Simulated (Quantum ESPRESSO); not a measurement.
The F K edge of atom 2 in CaF2 (Fluorite, Fm-3m), with 4 Ca at 2.37 Å (tetrahedral, site symmetry -43m), was computed in 3 ways: excited-electron core hole (neutral cell), full core hole (charged cell) and no core hole. Program and functional: Quantum ESPRESSO XSpectra, PBE, Lorentzian half width 0.4 eV; cells of 3 and 12 atoms (the run without a hole in the smaller).

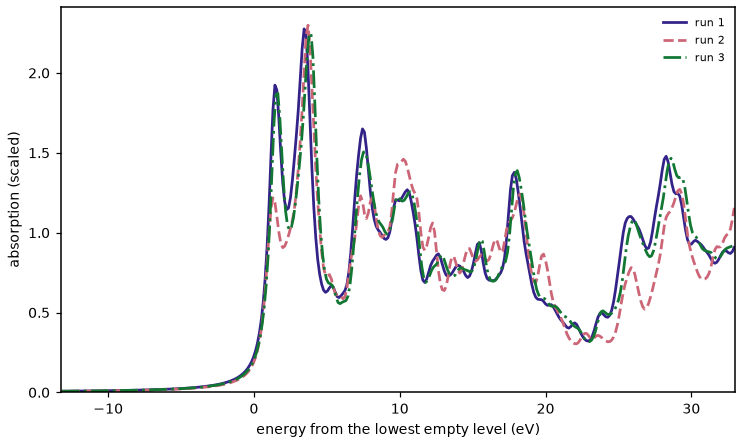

Each run is counted from its own lowest empty level or Fermi level and scaled to a mean of 1 over its first 20 eV. (XSpectra's own axis starts at xe0, in the gap; it has been shifted.)

**Question.** Which run is which?

Run 1: full core hole (charged cell) (area from −2 to 6 eV 7.1, main maxima 1.4 eV (1.92), 3.4 eV (2.28), 7.4 eV (1.65) and 17.9 eV (1.38)). Run 2: no core hole (area from −2 to 6 eV 6.5, main maxima 1.3 eV (1.22), 3.7 eV (2.30), 7.3 eV (1.23), 10.3 eV (1.46) and 18.3 eV (1.24)). Run 3: excited-electron core hole (neutral cell) (area from −2 to 6 eV 7.1, main maxima 1.6 eV (1.87), 3.9 eV (2.25), 7.5 eV (1.51) and 18.1 eV (1.39)). With each curve scaled to its own mean, the area from −2 to 6 eV with the hole is 7.1 against 6.5, and the centre of weight from −1 to 20 eV moves by -0.5 eV (first and strongest maxima below 20 eV: 1.3 eV (1.22), 3.7 eV (2.30), 10.3 eV (1.46) and 18.3 eV (1.24) without the hole, 1.4 eV (1.92), 3.4 eV (2.28) and 7.4 eV (1.65) with it); the shape changes all the same, by 22 % r.m.s.

Measured cost of this study's runs, whether or not they are used above (PBE, CaF2, cutoff 57 Ry), all on 4 MPI ranks of Arm Neoverse V1, shared host:

| program | run | atoms | k-mesh | core hole | wall time |
| --- | --- | --- | --- | --- | --- |
| Quantum ESPRESSO's pw.x | SCF | 3 | 8×8×8 | – | 10 s |
| Quantum ESPRESSO's xspectra.x | absorption spectrum | 3 | 7×7×7 | – | 31 s |
| Quantum ESPRESSO's pw.x | SCF | 12 | 4×4×4 | FCH | 50 s |
| Quantum ESPRESSO's xspectra.x | absorption spectrum | 12 | 4×4×4 | FCH | 54 s |
| Quantum ESPRESSO's pw.x | SCF | 12 | 4×4×4 | XCH | 49 s |
| Quantum ESPRESSO's xspectra.x | absorption spectrum | 12 | 4×4×4 | XCH | 53 s |

Each time is that of one step. Some steps read the files of earlier runs, which need not all be listed here.

[Hosts, paths, dates, database ids (printed as entryN), source tags and the programs' standing remarks are cut or masked in the printed files.]

[Lists of maxima count a maximum above −3 eV only where it reaches 4 % of the highest in the window and stands out from its surroundings by 2 % of it (1.5 % where it reaches 55 %); shoulders and weaker maxima are passed over, and of the rest the first, up to two pre-edge ones and the few strongest are named.]

[This study's Quantum ESPRESSO runs used version 7.5.]
